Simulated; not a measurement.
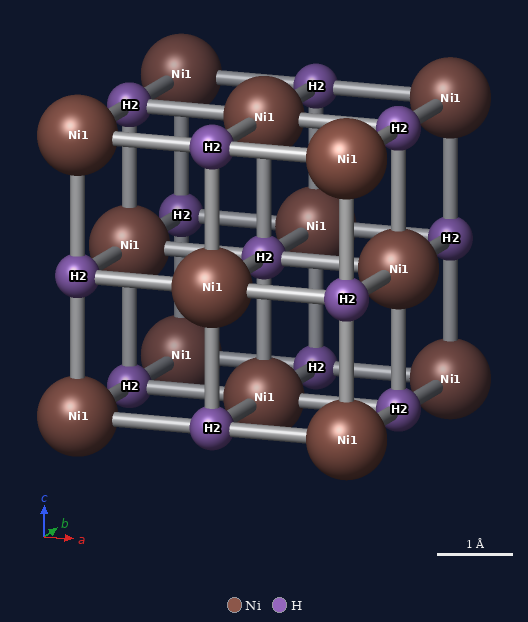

**Figure 1.** The structure as given in the input (ball-and-stick view of the cell 4 times as large as that of the calculation, set on its symmetry axes, seen slightly off an axis; atoms are numbered from 1 in the order of the input).

# Single-point calculation, with input and output: NiH

The run: single-point calculation of NiH (Fm-3m, 2 atoms in the cell). Method and program: DFT, PBE, plane waves, PAW, no spin polarisation.

The structure derives from a Materials Project entry. Figures and captions count atoms from 1; the log counts them from 0 in places.

Input:
```yaml
crystal:
  lattice:
    - [0.0, 1.9237861996, 1.9237861996]
    - [1.9237861996, 0.0, 1.9237861996]
    - [1.9237861996, 1.9237861996, 0.0]
  atoms:
    - { symbol: Ni, position: [0.0, 0.0, 0.0] }
    - { symbol: H, position: [0.5, 0.5, 0.5] }
basis:
  ecutwfc: 420
kpoints:
  mp_grid: { grid: [8, 8, 8] }
hamiltonian:
  xc: pbe
scf:
  occupations: { method: fermi_dirac, width: 0.15 }
output:
  forces: true
  stress: true
  eigenvalues: true
```

Run as:
```bash
dft run input.yaml --threads 1 --pin off --max-ram 2560MiB --backend cpu --events-out ev --progress --plain --runs-dir out
```

What the program printed:
```
Engine: dft, aarch64-unknown-linux-gnu
Pseudopotentials: kind: paw
Pseudopotential: Ni, paw, valence charge 18, recommended cutoff 420 eV (normal), Ni.paw
Pseudopotential: H, paw, valence charge 1, recommended cutoff 420 eV (normal), H.paw
Functional definition: PBE
  parameter kappa = 0.804
  parameter beta = 0.06672455060314922
  exchange = pbe_x(kappa = kappa, mu = beta*pi^2/3)
  correlation = pbe_c(beta = beta)
Crystal: 2 atoms, lattice volume = 14.240 Å³
Basis set: ecut = 420 eV, 283 PW (Γ), exchange–correlation on 40×40×40 points (8 copies of the dense FFT grid, shifted against one another)
Bands: 14, of which v1, the nominal top of the filled ones, is band 10 counted from 1 (9 counted from 0)
Symmetry: 48 space group operations
Space group: Fm-3m (ITA 225), of the structure as read, at distance tolerance 2.4e-5 Å
k-points: 29 of 512
Non-local potential: Ni, projectors of the file, l = 0: 3, l = 1: 2, l = 2: 3, l = 3: 1
Non-local potential: H, projectors of the file, l = 0: 2, l = 1: 1
PAW form: soft (Blöchl's): semilocal exchange-correlation on the pseudo side does not see the compensation charge
PAW one-centre angular grid: Ni, 590 points (default); XC on 64 Gauss nodes
PAW one-centre angular grid: H, 110 points (default); XC on 64 Gauss nodes
Initial density: superposition of atomic densities (neutral atoms: chi_scale 0, normalization atom), corrected by the library's trained network
Initial wavefunctions: pseudopotential atomic-orbital guess
Functional: x = pbe(κ = 0.804, μ = 0.2195149727645171), c = pbe(β = 0.06672455060314922)
SCF iter   1: F=—  HF=-5855.625526 eV  |F-HF|=—  |Δ(HF+E_count)|=         —  Δρ=6.43e-3  dr2=3.88e-3  ethr=1.77e-3  ⟨swp⟩=4.7  Hψ=1914  notcnv=0
preconditioner: auto → none  [metal: Δε(μ)=0.180 eV  Ē_g=13.060 eV  σ=0.150 eV  W_gap=0.28  n_scr=8 (ndim 8)  ℏωp=32.6 eV  f_vac=0.000  D(μ)=1.10/eV (n_scr^D=14)  sad-step TF]
SCF iter   2: F=—  HF=-5855.625678 eV  |F-HF|=—  |Δ(HF+E_count)|=   1.51e-4  Δρ=3.18e-3  dr2=1.13e-3  ethr=2.04e-5  ⟨swp⟩=1.1  Hψ=641  notcnv=0
SCF iter   3: F=—  HF=-5855.625699 eV  |F-HF|=—  |Δ(HF+E_count)|=   2.11e-5  Δρ=9.58e-4  dr2=8.13e-5  ethr=5.93e-6  ⟨swp⟩=1.0  Hψ=412  notcnv=0
SCF iter   4: F=—  HF=-5855.625676 eV  |F-HF|=—  |Δ(HF+E_count)|=   2.27e-5  Δρ=1.23e-4  dr2=8.63e-7  ethr=4.28e-7  ⟨swp⟩=2.3  Hψ=578  notcnv=0
SCF iter   5: F=—  HF=-5855.625677 eV  |F-HF|=—  |Δ(HF+E_count)|=   8.50e-7  Δρ=4.50e-5  dr2=1.40e-7  ethr=4.54e-9  ⟨swp⟩=2.2  Hψ=630  notcnv=0
SCF iter   6: F=-5855.625677 eV  HF=-5855.625677 eV  |F-HF|=5.68e-10  |Δ(HF+E_count)|=   3.47e-8  Δρ=2.47e-6  dr2=3.75e-10  ethr=5.26e-10  ⟨swp⟩=4.6  Hψ=1526  notcnv=0
SCF 1 converged in 6 iterations: F = -5855.625677 eV  dr2 = 3.75e-10
  greatest PAW one-centre occupation: 1.001 electrons in one spin orbital (limit 2), on the Ni atom at site 0 (counted from 0), in its partial waves of l = 1
```

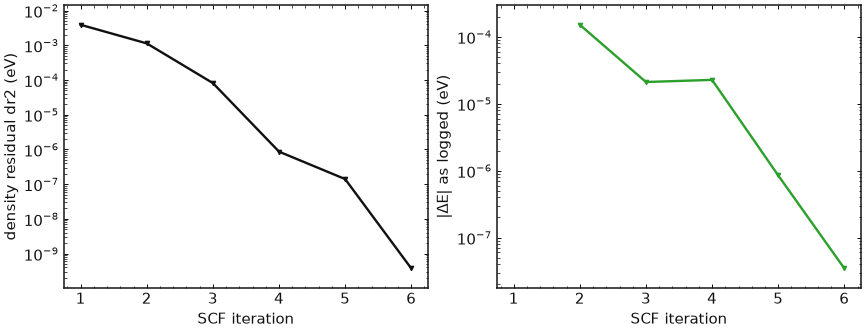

**Figure 2.** Convergence of the self-consistent field: density residual dr2 and size of the energy change against the SCF iteration. The residual falls at every step.

```
SCF converged after 6 iterations
Free energy (F): -5855.625677 eV
Harris-Foulkes:  -5855.625677 eV  (|F-HF|=5.68e-10)
Internal energy: -5855.535853 eV  (E = F + TS)
E sigma→0 (E₀):  -5855.580765 eV
Entropy (-TS):   -0.089823 eV (-44.912 meV/atom)
Fermi energy:    14.720277 eV
--- Per-component energies (eV) ---
  E_band       = -335.748786
  E_kinetic    = 295.715191
  E_local      = -3789.460522  (includes V_loc(G=0)·N_el)
  E_nonlocal   = 643.230597
  E_hartree    = 1585.314583
  E_xc         = -92.830282
  E_vxc        = -119.752719  (∫ρ·V_xc dr)
  E_paw        = -1635.761734  (= ΣΔE_a)
  E_vpaw       = -536.111692  (= ΣTr[D̂ρ^β])
  E_aug_tail   = -0.000283  (compensation charges beyond the density's cutoff)
  E_ewald      = -2861.743403
  E_smearing   = -0.089823  (= −TS)
  E_closure    = 0.000000  (closes the sum)
  Σ components = -5855.625677   (vs F -5855.625677, Δ=0.00e0)
--- Forces (eV/Å), atoms counted from 1 ---
  atom   1  Ni    -0.00000000    -0.00000000     0.00000000
  atom   2  H      0.00000000    -0.00000000    -0.00000000
  max |Σ_I F_I| component: 1.81e-31 eV/Å
--- Stress (GPa, compression-positive) ---
      -14.892730      -0.000000      -0.000000
       -0.000000     -14.892730      -0.000000
       -0.000000       0.000000     -14.892730
  P = ⅓ Tr σ = -14.8927 GPa (-148.927 kbar)
--- Band table (eV; the first three rows and the last of 29) ---
  k-point 0: bands = ["-88.2247", "-48.5974", "-48.5974", "-48.5974", "3.2883", "12.9054", "12.9054", "12.9054", "13.6057", "13.6057", "27.9054", "34.3635", "34.3635", "34.3635"]
  k-point 1: bands = ["-88.2233", "-48.6098", "-48.5992", "-48.5992", "3.7546", "12.7693", "12.9878", "12.9878", "13.5647", "13.5647", "25.9428", "31.8881", "33.9502", "33.9502"]
  k-point 2: bands = ["-88.2198", "-48.6398", "-48.6036", "-48.6036", "5.0976", "12.3579", "12.9787", "12.9787", "13.6963", "13.6963", "22.2539", "29.0565", "33.4396", "33.4396"]
  k-point 28: bands = ["-88.2115", "-48.6532", "-48.6532", "-48.6302", "8.5542", "12.2176", "12.2176", "13.4191", "14.3842", "17.3481", "19.6140", "19.6140", "21.5243", "35.1698"]
```

Results in brief:

| quantity | value |
| --- | --- |
| outcome | converged |
| space group (tolerance 0.01 Å) | Fm-3m (225) |
| electrons treated | 19 |
| free energy | −5855.6257 eV |
| Fermi energy | 14.720 eV |
| gap on the k-point mesh | none (metallic) |
| pressure | −14.89 GPa |
| largest force (length of the vector) | under 0.001 eV/Å |
| hardware | 1 thread of Arm Neoverse V2, 128 GiB of memory available, shared host |
| wall time | 0.66 s |
| peak memory | 0.25 GiB |

Settings chosen away from the usual ones: volume x 1.10. These settings are looser than, or depart from, a standard set-up, so the numbers are not reference values for this system. Results for this metal are sensitive to the k-point mesh. The run has no spin polarisation, so a magnetic state may lie lower.
